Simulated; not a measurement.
## Electronic structure of TlF in real space

The calculation's input:

```
crystal:
  lattice:
    - [6.0955597931, 0.0, 0.0]
    - [0.0, 5.4885998136, 0.0]
    - [0.0, 0.0, 5.182999824]
  atoms:
    - { symbol: Tl, position: [0.255, 0.0096, 0.25] }
    - { symbol: Tl, position: [0.745, 0.9904, 0.75] }
    - { symbol: Tl, position: [0.255, 0.4904, 0.75] }
    - { symbol: Tl, position: [0.745, 0.5096, 0.25] }
    - { symbol: F, position: [0.8593, 0.0628, 0.25] }
    - { symbol: F, position: [0.1407, 0.9372, 0.75] }
    - { symbol: F, position: [0.8593, 0.4372, 0.75] }
    - { symbol: F, position: [0.1407, 0.5628, 0.25] }
basis:
  ecutwfc: 420
kpoints:
  mp_grid: { grid: [4, 4, 6] }
hamiltonian:
  xc: pbe
scf:
  occupations: { method: gaussian, width: 0.02 }
output:
  forces: true
  stress: true
  eigenvalues: true
  write_density: true
  write_potential: true
  elf: true
  volumetric_format: npy
relax:
  adjacent_minimum: "off"
  f_tol: 0.005
  max_steps: 80
  cell: { stress_tol: 0.05 }
```

Launched as:

```sh
dft run input.yaml --threads 4 --pin off --max-ram 10240MiB --backend cpu --events-out ev --progress --plain --runs-dir out
```

Below, planes, directions and counts refer to the conventional cell (a = 6.59 Å, b = 6.03 Å, c = 5.19 Å, α = 90.00°, β = 90.00°, γ = 90.00°).

The fields are those of the relaxed geometry.

Space group Pbcm.

Level of theory: DFT PBE, scalar-relativistic, plane waves, PAW.

In a PAW calculation such maps are meaningful between the atoms, not at the nuclei.

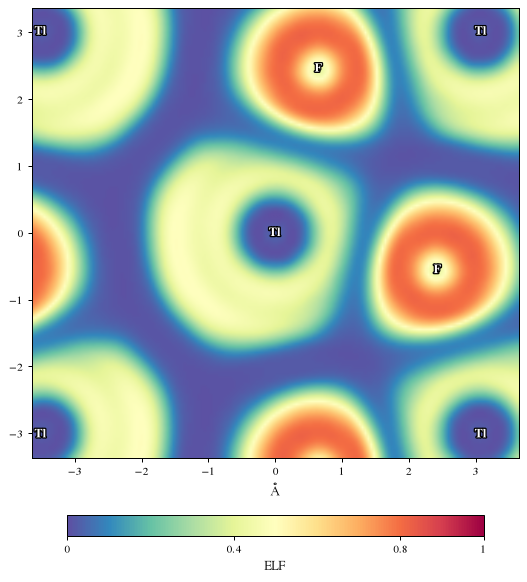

Figure 1. Electron localisation function on the (001) plane of the conventional cell.

### What does the map show?

The plane passes through Tl and F nuclei. Tl–F (2.49 Å): the ELF is about 0.10 at the midpoint: no localised pair shows between them. Tl–F (2.54 Å): the ELF is about 0.10 at the midpoint (no shared electron pair shows on this line). The ELF also peaks beside F, away from the bonds: lone-pair regions.

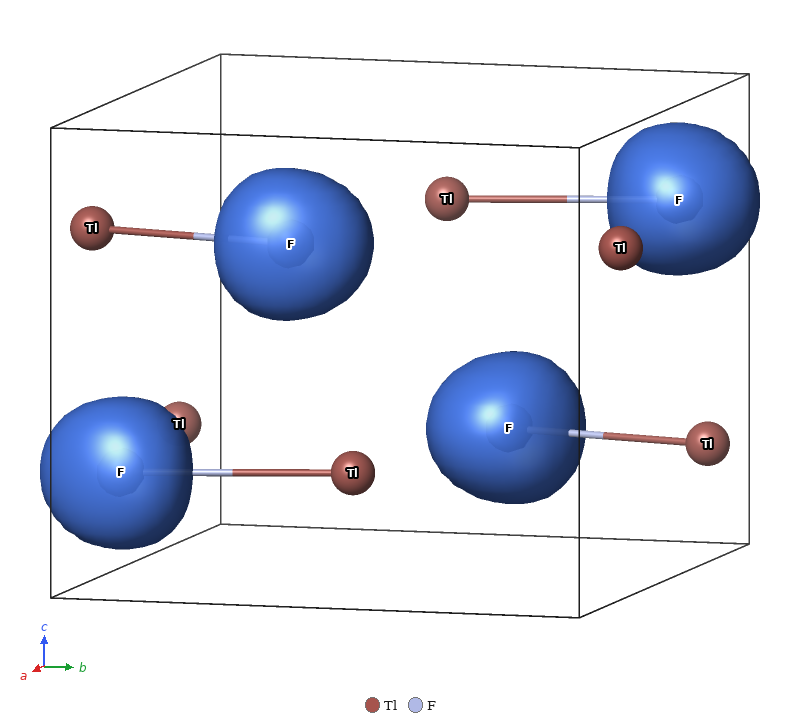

Figure 2. Isosurface of the electron localisation function at 0.65 (blue), seen slightly off an axis. Only the valence region is drawn (cores and ρ < 0.01 e/Å³ removed). Sticks mark near contacts.

### Describe the localisation domains.

At this value the surface marks out four regions wrapped around F (the valence shell of each), counted in one cell of 8 atoms. Any copies at cell faces, edges or corners count once.

### Does the calculation make it a metal, or give it a gap?

It is gapped, with a Kohn–Sham gap of 3.4 eV on the k-point mesh (the band edges may lie off the mesh, which would make the gap smaller).

The PBE cell relaxation behind this (8 atoms in its input) took 1.7 min of wall time on 4 threads of Arm Neoverse V2, with a peak memory of 0.72 GiB. The host was shared with other jobs. The program was a development build.
